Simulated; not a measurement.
# Electron bands of NaI

NaI in the tetragonal space group I4₁/amd; a = 4.301 Å and c = 14.455 Å. The bands below were taken from an LDA calculation by the program (a plane-wave cutoff of 420 eV and 10 × 10 × 10 k-points). Dots are the computed points. Zero is the top of the valence band.

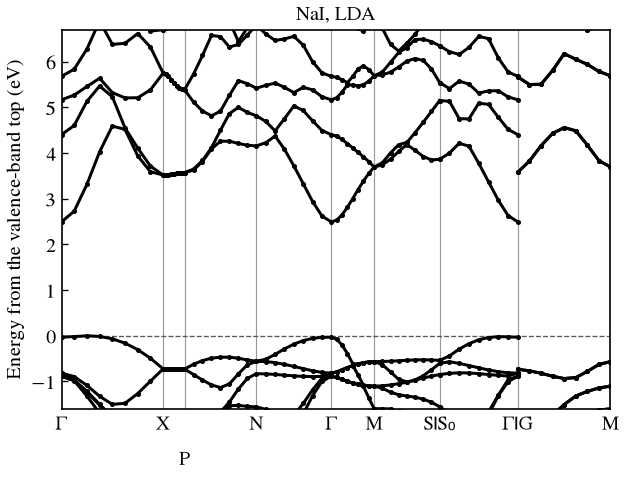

**Where on the path is the highest filled state?** Between Γ and X (about 25 % of the way from Γ).

**Where does the lowest empty state lie?** At Γ.

**Is the gap on this path direct, and how large is it?** Indirect, 2.49 eV; the smallest vertical gap is 2.52 eV.

LDA as a rule gives too small a gap, so the measured one is probably larger. No spin–orbit coupling is included, which for I changes the bands noticeably. This is not the usual form of NaI, which has the space group Fm3̄m.

Measured cost of the runs behind these results (LDA, NaI, 4 atoms, k-mesh 10×10×10, cutoff 420 eV), all on 2 threads of Intel Xeon 6975P-C (Granite Rapids), shared host:

| run | dense mesh | wall time |
| --- | --- | --- |
| cell relaxation | – | 11 s |
| SCF, dense-mesh levels and bands, from a saved state | 16×16×16 | 19 s |
